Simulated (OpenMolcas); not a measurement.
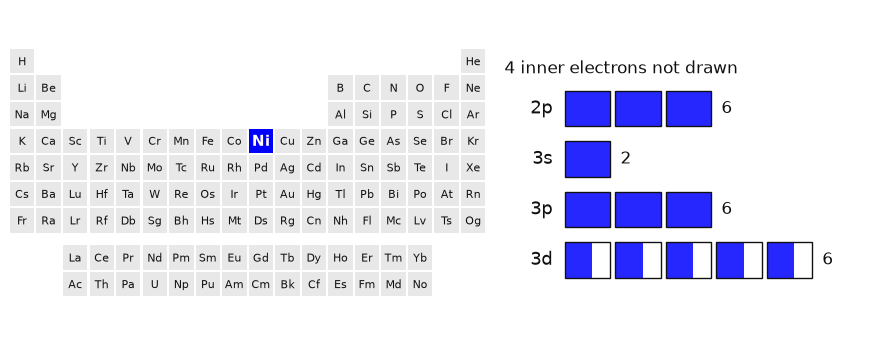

Left, the place of nickel in the periodic table; right, the outer shells of the leading configuration of the lowest level: a box for each of the 2l + 1 orbitals, shaded by the share of the shell that is filled, with the electron count at the right.

**Multiconfigurational calculation: Ni⁴⁺ (part 1 of 2)**

System: Ni⁴⁺, among 5 point charges of −1.5 e at 1.88 Å, square pyramid (C4v), axial distortion 1.16, whose field is part of the energies.
Method: state-averaged CASSCF, active space 6 electrons in the shell 3d, basis ANO-RCC-VTZP, DKH2 scalar Hamiltonian, spin-orbit coupling by RASSI with atomic mean-field integrals (OpenMolcas).

### Input
```
&GATEWAY
Coord
1

Ni 0.0 0.0 0.0
Basis=ANO-RCC-VTZP
Group=NoSym
NoMove
AngMom=0.0 0.0 0.0
AMFI
XField
5 Angstrom 0
1.880000 0.000000 0.000000 -1.500000
0.000000 1.880000 0.000000 -1.500000
-1.880000 0.000000 0.000000 -1.500000
0.000000 -1.880000 0.000000 -1.500000
0.000000 0.000000 2.180800 -1.500000
&SEWARD
&RASSCF
FileOrb=start.orb
Symmetry=1
Spin=5
nActEl=6 0 0
Inactive=9
Ras2=5
CIRoot=5 5 1
SDav=5
CIMx=300
Iter=120 100
PrWF=0.3
OrbListing=Nothing
MaxOrb=0
>>> COPY $Project.JobIph JOB001
&RASSCF
FileOrb=start.orb
Symmetry=1
Spin=3
nActEl=6 0 0
Inactive=9
Ras2=5
CIRoot=45 45 1
SDav=45
CIMx=300
Iter=120 100
PrWF=0.3
OrbListing=Nothing
MaxOrb=0
>>> COPY $Project.JobIph JOB002
&RASSCF
FileOrb=start.orb
Symmetry=1
Spin=1
nActEl=6 0 0
Inactive=9
Ras2=5
CIRoot=50 50 1
SDav=50
CIMx=300
Iter=120 100
PrWF=0.3
OrbListing=Nothing
MaxOrb=0
>>> COPY $Project.JobIph JOB003
&RASSI
NrOfJobIphs=3 5 45 50
1 2 3 4 5
1 2 3 4 5 6 7 8 9 10 11 12 13 14 15 16 17 18 19 20 21 22 23 24 25 26 27
28 29 30 31 32 33 34 35 36 37 38 39 40 41 42 43 44 45
1 2 3 4 5 6 7 8 9 10 11 12 13 14 15 16 17 18 19 20 21 22 23 24 25 26 27
28 29 30 31 32 33 34 35 36 37 38 39 40 41 42 43 44 45 46 47 48 49 50
IphNames
JOB001
JOB002
JOB003
EJob
SpinOrbit
DIPRint=1.0
SOCoupling=1000.0
Subsets=2
Property=9
'ANGMOM' 1 'ANGMOM' 2 'ANGMOM' 3 'MLTPL  1' 1 'MLTPL  1' 2 'MLTPL  1' 3
'AMFI' 1 'AMFI' 2 'AMFI' 3
SOProperty=3
'ANGMOM' 1 'ANGMOM' 2 'ANGMOM' 3
```

The file start.orb holds starting orbitals from an earlier step. A driver script formed the levels outside the program, from RASSI's spin-orbit matrix and the active-space energies, averaged over the components of each term or state.

Hardware: 1 thread of Arm Neoverse V1, 24 GiB of memory available, shared host.

Run as:
```bash
OMP_NUM_THREADS=1 MOLCAS_MEM=1689 MOLCAS_PROJECT=a pymolcas a.inp > a.log  # once for each step of the input, in one work folder
```

### Output (extracts)
```
--- SEWARD ---
Basis set label: NI.ANO-RCC...6S5P3D2F1G.

      Electronic valence basis set:
      ------------------
      Associated Effective Charge  28.000000 au
      Associated Actual Charge     28.000000 au
      Nuclear Model: Point charge

      Shell  nPrim  nBasis  Cartesian Spherical Contaminant
         s      21       6        X
         p      15       5        X
         d      10       3                 X
         f       6       2                 X
         g       4       1                 X
                  Relativistic Douglas-Kroll-Hess integrals:
                    - DKH order of Hamiltonian: 2
                    - DKH order of Properties : 0
                  Atomic mean-field integrals
--- RASSCF ---
Wave function specifications:
      -----------------------------

      Number of closed shell electrons          18
      Number of electrons in active shells       6
      Max number of holes in RAS1 space          0
      Max nr of electrons in RAS3 space          0
      Number of inactive orbitals                9
      Number of active orbitals                  5
      Number of secondary orbitals              45
      Spin quantum number                      2.0
      State symmetry                             1
Orbital specifications:
      -----------------------

      Symmetry species                           1
                                                 a
      Frozen orbitals                            0
      Inactive orbitals                          9
      Active orbitals                            5
      RAS1 orbitals                              0
      RAS2 orbitals                              5
      RAS3 orbitals                              0
      Secondary orbitals                        45
      Deleted orbitals                           0
      Number of basis functions                 59
      Number of CSFs                             5
      Number of root(s) required                 5
      Iter CI   SX   CI       RASSCF       Energy    max ROT     max BLB   max BLB  Level Ln srch  Step   QN
          iter iter root      energy       change     param      element    value   shift minimum  type update
 Nr of preliminary CI iterations:   1
      Total energies have been shifted. Add                -1000.00 au
        1   1   10    0  -522.32190360    0.00E+00   2.13E-01*  14  31 1  9.00E-01*  0.00   0.00    SX    NO
        2   1   13    0  -523.18515385   -8.63E-01*  4.83E-02    9  23 1  4.15E-01*  0.00   0.00    SX    NO
        3   1   11    0  -523.26139517   -7.62E-02* -3.07E-02    7  21 1 -1.46E-01*  0.00   0.00    SX    NO
        4   1   11    0  -523.27327943   -1.19E-02* -1.82E-02    9  23 1  9.44E-02*  0.00   0.00    SX    NO
        5   1   11    0  -523.27704574   -3.77E-03* -6.77E-03    7  21 1 -5.37E-02*  0.00   0.63    QN   YES
        6   1    8    0  -523.27911477   -2.07E-03*  3.14E-04    8  22 1 -1.71E-03*  0.00   1.04    QN   YES
        7   1    5    0  -523.27911767   -2.90E-06* -5.63E-06    9  23 1  4.83E-05   0.00   1.00    QN   YES
        8   1    4    0  -523.27911767   -1.63E-09  -2.16E-06    9  23 1  7.52E-06   0.00   1.06    QN   YES
      Convergence after  8 iterations
        9   1    4    0  -523.27911767   -5.25E-11  -2.16E-06   12  40 1 -1.10E-06   0.00   1.06    QN   YES
      Natural orbitals and occupation numbers for root  1
      sym 1:   2.000000   1.000000   1.000000   1.000000   1.000000
      Natural orbitals and occupation numbers for root  2
      sym 1:   1.000000   2.000000   1.000000   1.000000   1.000000
      Natural orbitals and occupation numbers for root  3
      sym 1:   1.000000   1.000000   1.000000   2.000000   1.000000
::    RASSCF root number  1 Total energy:  -1523.28857554
::    RASSCF root number  2 Total energy:  -1523.28650628
::    RASSCF root number  3 Total energy:  -1523.28650628
::    RASSCF root number  4 Total energy:  -1523.27088108
::    RASSCF root number  5 Total energy:  -1523.26311916
--- RASSCF ---
Wave function specifications:
      -----------------------------

      Number of closed shell electrons          18
      Number of electrons in active shells       6
      Max number of holes in RAS1 space          0
      Max nr of electrons in RAS3 space          0
      Number of inactive orbitals                9
      Number of active orbitals                  5
      Number of secondary orbitals              45
      Spin quantum number                      1.0
      State symmetry                             1
Orbital specifications:
      -----------------------

      Symmetry species                           1
                                                 a
      Frozen orbitals                            0
      Inactive orbitals                          9
      Active orbitals                            5
      RAS1 orbitals                              0
      RAS2 orbitals                              5
      RAS3 orbitals                              0
      Secondary orbitals                        45
      Deleted orbitals                           0
      Number of basis functions                 59
      Number of CSFs                            45
      Number of root(s) required                45
      Iter CI   SX   CI       RASSCF       Energy    max ROT     max BLB   max BLB  Level Ln srch  Step   QN
          iter iter root      energy       change     param      element    value   shift minimum  type update
 Nr of preliminary CI iterations:   1
      Total energies have been shifted. Add                -1000.00 au
        1   1   11    0  -523.07536812    0.00E+00  -7.88E-03   14  31 1 -2.09E-02*  0.00   0.00    SX    NO
        2   1   10    0  -523.07590536   -5.37E-04* -2.50E-03    7  23 1 -1.53E-02*  0.00   0.00    SX    NO
        3   1    9    0  -523.07598276   -7.74E-05* -1.58E-03    7  23 1  7.16E-03*  0.00   0.00    SX    NO
        4   1    9    0  -523.07600878   -2.60E-05* -9.23E-04    7  23 1 -4.61E-03*  0.00   0.00    SX    NO
        5   1    8    0  -523.07601818   -9.40E-06* -3.48E-04    7  23 1  2.73E-03*  0.00   0.62    QN   YES
        6   1    4    0  -523.07602352   -5.33E-06* -7.51E-07   14  36 1  3.93E-06   0.00   1.00    QN   YES
        7   1    2    0  -523.07602352   -2.27E-11  -7.63E-08    6  17 1  7.42E-07   0.00   1.13    QN   YES
      Convergence after  7 iterations
        8   1    2    0  -523.07602352   -2.05E-12  -7.63E-08   13  48 1  2.37E-07   0.00   1.13    QN   YES
      Natural orbitals and occupation numbers for root  1
      sym 1:   1.341582   0.985378   1.613547   1.369258   0.690235
      Natural orbitals and occupation numbers for root  2
      sym 1:   0.985378   1.341582   1.369258   1.613547   0.690235
      Natural orbitals and occupation numbers for root  3
      sym 1:   1.603986   1.765315   1.016702   1.016702   0.597295
::    RASSCF root number  1 Total energy:  -1523.15425191
::    RASSCF root number  2 Total energy:  -1523.15425191
::    RASSCF root number  3 Total energy:  -1523.15164675
::    RASSCF root number  4 Total energy:  -1523.14981781
::    RASSCF root number  5 Total energy:  -1523.14981781
::    RASSCF root number  6 Total energy:  -1523.14968652
::    RASSCF root number  7 Total energy:  -1523.14967560
::    RASSCF root number  8 Total energy:  -1523.14677415
::    RASSCF root number  9 Total energy:  -1523.14638627
::    RASSCF root number 10 Total energy:  -1523.14638627
::    RASSCF root number 11 Total energy:  -1523.14600298
::    RASSCF root number 12 Total energy:  -1523.13553814
::    RASSCF root number 13 Total energy:  -1523.13553814
::    RASSCF root number 14 Total energy:  -1523.13256457
::    RASSCF root number 15 Total energy:  -1523.13123548
::    RASSCF root number 16 Total energy:  -1523.12805096
::    RASSCF root number 17 Total energy:  -1523.12644971
::    RASSCF root number 18 Total energy:  -1523.12644971
::    RASSCF root number 19 Total energy:  -1523.12478079
::    RASSCF root number 20 Total energy:  -1523.12478079
::    RASSCF root number 21 Total energy:  -1523.12460335
::    RASSCF root number 22 Total energy:  -1523.11410477
::    RASSCF root number 23 Total energy:  -1523.11300838
::    RASSCF root number 24 Total energy:  -1523.11300838
::    RASSCF root number 25 Total energy:  -1523.11294157
::    RASSCF root number 26 Total energy:  -1523.10821948
::    RASSCF root number 27 Total energy:  -1523.10821948
::    RASSCF root number 28 Total energy:  -1523.10814605
::    RASSCF root number 29 Total energy:  -1523.10635869
::    RASSCF root number 30 Total energy:  -1523.10602826
--- RASSCF ---
Wave function specifications:
      -----------------------------

      Number of closed shell electrons          18
      Number of electrons in active shells       6
      Max number of holes in RAS1 space          0
      Max nr of electrons in RAS3 space          0
      Number of inactive orbitals                9
      Number of active orbitals                  5
      Number of secondary orbitals              45
      Spin quantum number                      0.0
      State symmetry                             1
Orbital specifications:
      -----------------------

      Symmetry species                           1
                                                 a
      Frozen orbitals                            0
      Inactive orbitals                          9
      Active orbitals                            5
      RAS1 orbitals                              0
      RAS2 orbitals                              5
      RAS3 orbitals                              0
      Secondary orbitals                        45
      Deleted orbitals                           0
      Number of basis functions                 59
      Number of CSFs                            50
      Number of root(s) required                50
      Iter CI   SX   CI       RASSCF       Energy    max ROT     max BLB   max BLB  Level Ln srch  Step   QN
          iter iter root      energy       change     param      element    value   shift minimum  type update
 Nr of preliminary CI iterations:   1
      Total energies have been shifted. Add                -1000.00 au
        1   1   10    0  -522.97480505    0.00E+00   3.53E-03   14  31 1 -1.03E-02*  0.00   0.00    SX    NO
        2   1    9    0  -522.97494044   -1.35E-04* -1.06E-03    7  23 1 -7.65E-03*  0.00   0.00    SX    NO
        3   1    9    0  -522.97495971   -1.93E-05*  7.04E-04    7  23 1  3.61E-03*  0.00   0.00    SX    NO
        4   1    8    0  -522.97496629   -6.59E-06*  4.13E-04    7  23 1 -2.34E-03*  0.00   0.00    SX    NO
        5   1    8    0  -522.97496870   -2.41E-06*  1.57E-04    7  23 1  1.39E-03*  0.00   0.62    QN   YES
        6   1    3    0  -522.97497009   -1.39E-06* -2.82E-07    6  17 1  1.49E-06   0.00   1.00    QN   YES
        7   1    2    0  -522.97497009   -6.82E-12  -3.70E-08    9  22 1 -3.63E-07   0.00   1.03    QN   YES
      Convergence after  7 iterations
        8   1    2    0  -522.97497009    1.59E-12  -3.70E-08    8  24 1 -8.03E-08   0.00   1.03    QN   YES
      Natural orbitals and occupation numbers for root  1
      sym 1:   1.212015   1.989443   1.001228   1.001228   0.796086
      Natural orbitals and occupation numbers for root  2
      sym 1:   1.171752   1.991119   1.000051   1.000051   0.837027
      Natural orbitals and occupation numbers for root  3
      sym 1:   1.634547   0.989634   1.359614   0.653873   1.362332
::    RASSCF root number  1 Total energy:  -1523.09069661
::    RASSCF root number  2 Total energy:  -1523.09059818
::    RASSCF root number  3 Total energy:  -1523.08892980
::    RASSCF root number  4 Total energy:  -1523.08892980
::    RASSCF root number  5 Total energy:  -1523.08753877
::    RASSCF root number  6 Total energy:  -1523.08478007
::    RASSCF root number  7 Total energy:  -1523.08225646
::    RASSCF root number  8 Total energy:  -1523.08225646
::    RASSCF root number  9 Total energy:  -1523.07948391
::    RASSCF root number 10 Total energy:  -1523.07882834
::    RASSCF root number 11 Total energy:  -1523.07781809
::    RASSCF root number 12 Total energy:  -1523.07781809
::    RASSCF root number 13 Total energy:  -1523.07781381
::    RASSCF root number 14 Total energy:  -1523.06933687
::    RASSCF root number 15 Total energy:  -1523.06892736
::    RASSCF root number 16 Total energy:  -1523.06892736
::    RASSCF root number 17 Total energy:  -1523.06757617
::    RASSCF root number 18 Total energy:  -1523.06659620
::    RASSCF root number 19 Total energy:  -1523.06518038
::    RASSCF root number 20 Total energy:  -1523.06493704
::    RASSCF root number 21 Total energy:  -1523.06489597
::    RASSCF root number 22 Total energy:  -1523.06489597
::    RASSCF root number 23 Total energy:  -1523.03855282
::    RASSCF root number 24 Total energy:  -1523.03109837
::    RASSCF root number 25 Total energy:  -1523.02313196
::    RASSCF root number 26 Total energy:  -1523.01629065
::    RASSCF root number 27 Total energy:  -1523.01629065
::    RASSCF root number 28 Total energy:  -1523.00452689
::    RASSCF root number 29 Total energy:  -1522.99215631
::    RASSCF root number 30 Total energy:  -1522.99215631
```

(Continued in part 2.) Outcome of the run: converged.

The OpenMolcas run behind this needed 27 s (wall time) on one thread of Arm Neoverse V1. The machine was shared with other jobs, which can slow a run.
